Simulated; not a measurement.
# AlNH (quartet): from Hartree-Fock to the top rungs, cc-pVDZ, part 2 of 2

Gaussian basis; cc-pVDZ, core rule «outside noble gas», up to 6 orbitals frozen.

## Step 11: CASSCF and MRCISD+Q, 9 electrons in 9 orbitals

File in.yaml:

```yaml
crystal:
  periodic: [false, false, false]
  atoms:
    - {symbol: Al, position_ang: [0.000000, -0.031887, 0.689947]}
    - {symbol: N, position_ang: [0.000000, 0.120874, -1.212902]}
    - {symbol: H, position_ang: [0.000000, -0.826124, -1.614269]}
basis:
  gaussian: {orbitals: cc-pVDZ}
magnetization: {spin_polarized: false, initial_magnetization: 3}
correlation: {method: fic_mrcisd_q, electrons: outside_noble_gas, active_space: {window: {electrons: 9, orbitals: 9}, shells: [{species: Al, l: s, shell: 3}, {species: Al, l: p, shell: 3}, {species: H, l: s, shell: 1}, {species: "N", l: s, shell: 2}, {species: "N", l: p, shell: 2}]}}
```

Launch:

```
$ dft run in.yaml --threads 1 --pin off --events-out ev --progress --plain --max-ram 4096MiB --backend cpu
```

Standard output, shortened:

```text
Functional definition: HF
  name "HF"
  cite "Fock, Z. Phys. 61, 126 (1930) doi:10.1007/BF01340294"
  parent pbe
[...]
684 factors; integrals over basis functions are off by at most 1.7e-7 eV
[...]
mean field -8077.15073008 eV, -296.8298144411 hartree, gradient 2.3e-6 eV, S^2 3.750000; 13 other end points of the search recorded, 0 dependent functions left out
reference -8077.15073008 eV, -296.8298144411 hartree; 12, 9 occupied and 25, 28 virtual orbitals, 684 factors
state -8079.05879755 eV, -296.8999346272 hartree
contracted CI cycle   1: correlation 0.00000000 eV, 0.0000000000 hartree, residual 1.66e1 eV
contracted CI cycle   2: correlation -3.08800928 eV, -0.1134822477 hartree, residual 3.24e0 eV
contracted CI cycle   3: correlation -3.22002925 eV, -0.1183338925 hartree, residual 7.91e-1 eV
contracted CI cycle   4: correlation -3.23003056 eV, -0.1187014339 hartree, residual 2.64e-1 eV
contracted CI cycle   5: correlation -3.23109189 eV, -0.1187404367 hartree, residual 8.50e-2 eV
contracted CI cycle   6: correlation -3.23119291 eV, -0.1187441492 hartree, residual 2.64e-2 eV
contracted CI cycle   7: correlation -3.23120311 eV, -0.1187445242 hartree, residual 7.85e-3 eV
contracted CI cycle   8: correlation -3.23120405 eV, -0.1187445587 hartree, residual 2.42e-3 eV
contracted CI cycle   9: correlation -3.23120415 eV, -0.1187445622 hartree, residual 8.21e-4 eV
state -8079.05879755 eV, -296.8999346272 hartree; corrected -8082.45599492 eV, -297.0247793277 hartree
Total energy: -8082.45599492 eV, -297.0247793277 hartree
Checks for a lower state left out: starts, orbital_swaps
```

Wall time 6 s (1 thread of AMD EPYC 7R13, shared host); peak memory 0.34 GiB.

From the report: 3,528 determinants; active occupations 1.99, 1.97, 1.97, 1.00, 1.00, 0.99, 0.03, 0.03, 0.01.

## Step 12: CASSCF and MRCISD+Q(relaxed), 9 electrons in 9 orbitals

File in.yaml:

```yaml
crystal:
  periodic: [false, false, false]
  atoms:
    - {symbol: Al, position_ang: [0.000000, -0.031887, 0.689947]}
    - {symbol: N, position_ang: [0.000000, 0.120874, -1.212902]}
    - {symbol: H, position_ang: [0.000000, -0.826124, -1.614269]}
basis:
  gaussian: {orbitals: cc-pVDZ}
magnetization: {spin_polarized: false, initial_magnetization: 3}
correlation: {method: fic_mrcisd_q_relaxed, electrons: outside_noble_gas, active_space: {window: {electrons: 9, orbitals: 9}, shells: [{species: Al, l: s, shell: 3}, {species: Al, l: p, shell: 3}, {species: H, l: s, shell: 1}, {species: "N", l: s, shell: 2}, {species: "N", l: p, shell: 2}]}}
```

Same command.

Standard output, shortened:

```text
Functional definition: HF
  name "HF"
  cite "Fock, Z. Phys. 61, 126 (1930) doi:10.1007/BF01340294"
  parent pbe
[...]
684 factors; integrals over basis functions are off by at most 1.7e-7 eV
[...]
mean field -8077.15073008 eV, -296.8298144411 hartree, gradient 2.3e-6 eV, S^2 3.750000; 13 other end points of the search recorded, 0 dependent functions left out
reference -8077.15073008 eV, -296.8298144411 hartree; 12, 9 occupied and 25, 28 virtual orbitals, 684 factors
state -8079.05879755 eV, -296.8999346272 hartree
contracted CI cycle   1: correlation 0.00000000 eV, 0.0000000000 hartree, residual 1.66e1 eV
contracted CI cycle   2: correlation -3.08800928 eV, -0.1134822477 hartree, residual 3.42e0 eV
contracted CI cycle   3: correlation -3.22744193 eV, -0.1186063034 hartree, residual 1.32e0 eV
contracted CI cycle   4: correlation -3.25569222 eV, -0.1196444823 hartree, residual 7.35e-1 eV
[...]
contracted CI cycle   6: correlation -3.27027005 eV, -0.1201802077 hartree, residual 2.71e-1 eV
contracted CI cycle   7: correlation -3.27161527 eV, -0.1202296435 hartree, residual 1.73e-1 eV
contracted CI cycle   8: correlation -3.27212564 eV, -0.1202483993 hartree, residual 1.00e-1 eV
contracted CI cycle   9: correlation -3.27229956 eV, -0.1202547908 hartree, residual 4.50e-2 eV
contracted CI cycle  10: correlation -3.27233380 eV, -0.1202560492 hartree, residual 2.42e-2 eV
contracted CI cycle  11: correlation -3.27234267 eV, -0.1202563749 hartree, residual 1.17e-2 eV
contracted CI cycle  12: correlation -3.27234484 eV, -0.1202564547 hartree, residual 5.76e-3 eV
contracted CI cycle  13: correlation -3.27234535 eV, -0.1202564734 hartree, residual 2.85e-3 eV
contracted CI cycle  14: correlation -3.27234547 eV, -0.1202564781 hartree, residual 1.43e-3 eV
state -8079.05879755 eV, -296.8999346272 hartree; corrected -8082.51042947 eV, -297.0267797609 hartree
Total energy: -8082.51042947 eV, -297.0267797609 hartree
Checks for a lower state left out: starts, orbital_swaps
```

It took 7 s on 1 thread of AMD EPYC 7R13, shared host; peak memory 0.34 GiB.

From the report: 3,528 determinants; active occupations 1.99, 1.97, 1.97, 1.00, 1.00, 0.99, 0.03, 0.03, 0.01.

## Step 13: CASSCF and NEVPT2, 9 electrons in 9 orbitals

File in.yaml:

```yaml
crystal:
  periodic: [false, false, false]
  atoms:
    - {symbol: Al, position_ang: [0.000000, -0.031887, 0.689947]}
    - {symbol: N, position_ang: [0.000000, 0.120874, -1.212902]}
    - {symbol: H, position_ang: [0.000000, -0.826124, -1.614269]}
basis:
  gaussian: {orbitals: cc-pVDZ}
magnetization: {spin_polarized: false, initial_magnetization: 3}
correlation: {method: sc_nevpt2, electrons: outside_noble_gas, active_space: {window: {electrons: 9, orbitals: 9}, shells: [{species: Al, l: s, shell: 3}, {species: Al, l: p, shell: 3}, {species: H, l: s, shell: 1}, {species: "N", l: s, shell: 2}, {species: "N", l: p, shell: 2}]}}
```

Same command.

Standard output, shortened:

```text
Functional definition: HF
  name "HF"
  cite "Fock, Z. Phys. 61, 126 (1930) doi:10.1007/BF01340294"
  parent pbe
[...]
684 factors; integrals over basis functions are off by at most 1.7e-7 eV
[...]
mean field -8077.15073008 eV, -296.8298144411 hartree, gradient 2.3e-6 eV, S^2 3.750000; 13 other end points of the search recorded, 0 dependent functions left out
reference -8077.15073008 eV, -296.8298144411 hartree; 12, 9 occupied and 25, 28 virtual orbitals, 684 factors
state -8079.05879755 eV, -296.8999346272 hartree
state -8079.05879755 eV, -296.8999346272 hartree; corrected -8081.73114269 eV, -296.9981414997 hartree
Total energy: -8081.73114269 eV, -296.9981414997 hartree
Checks for a lower state left out: starts, orbital_swaps
```

Run time: 3.7 s. Hardware: 1 thread of AMD EPYC 7R13, shared host.

From the report: 3,528 determinants; active occupations 1.99, 1.97, 1.97, 1.00, 1.00, 0.99, 0.03, 0.03, 0.01.

## Step 14: Natural occupations

Natural occupations of the CASSCF valence state about the gap (report; correlated orbitals 1 to 9): 1.992, 1.974, 1.968, 1.005, 1.001, 0.991, 0.028, 0.027, 0.015. The count of effectively unpaired electrons, Σ n²(2 − n)², is 3.01; a single determinant of this spin has 3.

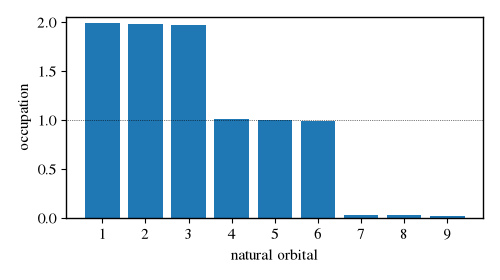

Natural occupations of the CASSCF valence state.

## Step 15: Misses and costs

The yardstick is UCCSDTQ, where the cluster series has nearly closed. Rows without a time come out of other runs: HF, MP2 and CCSD of CCSD(T), CCSDT of CCSDT(Q), CASSCF and MRCISD of the multireference runs.

Differences are taken before rounding.

```csv
method,energy from the lowest RHF (meV),from UCCSDTQ (meV),time
RHF,0.0,+5367.8,
UHF,-177.5,+5190.3,
RMP2,-4529.9,+837.9,
UMP2,-4535.7,+832.1,
CISD,-4904.2,+463.6,2.7 s
RCCSD,-5162.5,+205.3,
UCCSD,-5175.4,+192.4,
RCCSD(T),-5324.2,+43.5,4.2 s
UCCSD(T),-5325.6,+42.2,4.1 s
BCCD(T),-5322.2,+45.6,4.4 s
RCCSDT,-5352.7,+15.1,
UCCSDT,-5354.5,+13.3,
RCCSDT(Q),-5366.2,+1.5,19 s
UCCSDT(Q),-5369.3,-1.5,14 s
RCCSDTQ,-5366.7,+1.1,31 s (GPU)
UCCSDTQ,-5367.8,0,27 s (GPU)
CASSCF valence,-1908.1,+3459.6,
NEVPT2 valence,-4580.5,+787.3,3.7 s
MRCISD valence,-5139.3,+228.4,
MRCISD+Q valence,-5305.3,+62.4,6 s
MRCISD+Q(relaxed) valence,-5359.8,+8.0,7 s
```

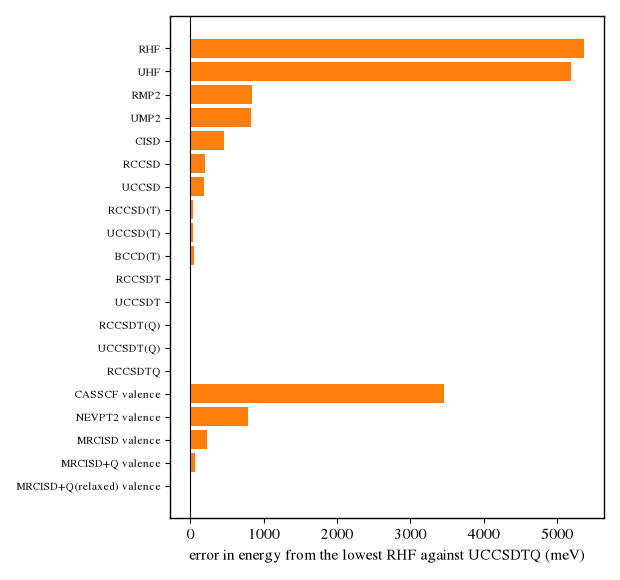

Deviations from UCCSDTQ, method by method.

Some runs used a GPU and others CPU threads alone; cost is compared among the CPU runs only.

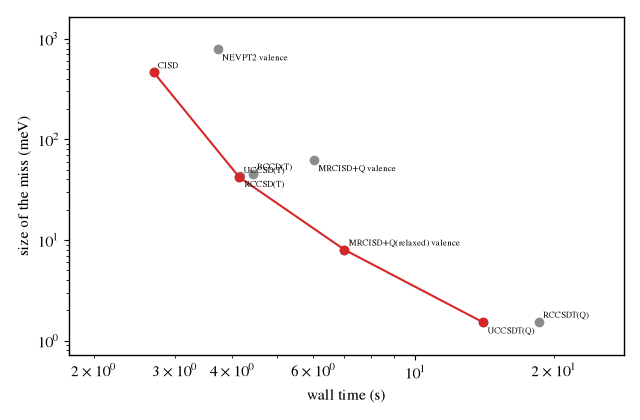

Miss against cost. Red marks the levels that no quicker level drawn beats. Times are from a shared host.

With the free atoms at the same levels and basis (separate runs), the atomisation energy is 3.469 eV at UCCSDTQ, 3.443 eV at RCCSD(T), 3.442 eV at UCCSD(T), 1.959 eV at RHF.

## Step 16: Outcome

The summary covers parts 1 to 2.

| quantity | value |
| --- | --- |
| UCCSDTQ below the RHF energy | -5.3678 eV |
| RMP2 from UCCSDTQ | +837.9 meV |
| UMP2 from UCCSDTQ | +832.1 meV |
| RCCSD from UCCSDTQ | +205.3 meV |
| RCCSD(T) from UCCSDTQ | +43.5 meV |
| UCCSD(T) from UCCSDTQ | +42.2 meV |
| RCCSDT(Q) from UCCSDTQ | +1.5 meV |
| UCCSDT(Q) from UCCSDTQ | -1.5 meV |
| NEVPT2 valence from UCCSDTQ | +787.3 meV |
| MRCISD+Q valence from UCCSDTQ | +62.4 meV |
| MRCISD+Q(relaxed) valence from UCCSDTQ | +8.0 meV |
| levels within 1 kcal/mol (43 meV) | UCCSD(T), RCCSDT, UCCSDT, RCCSDT(Q), UCCSDT(Q), RCCSDTQ, MRCISD+Q(relaxed) valence |
| T1 diagnostic | 0.045 |
| effectively unpaired electrons | 3.01 |

**Reading.** RCCSD(T) misses by +43.5 meV, 0.8 % of the correlation energy. The occupations are near whole numbers, but T1 = 0.045 shows that the orbitals relax strongly. Of the multireference levels listed MRCISD+Q(relaxed) valence comes nearest in total energy (+8.0 meV), which doesn't show that its space is the better one. These misses are within one basis, not against nature; the frozen cores of restricted and unrestricted runs differ, which can shift their rows.

For cost: UCCSDT(Q) gets within 1.5 meV in 14 s; the quickest level in the cost chart, CISD, takes 2.7 s and misses by 463.6 meV.
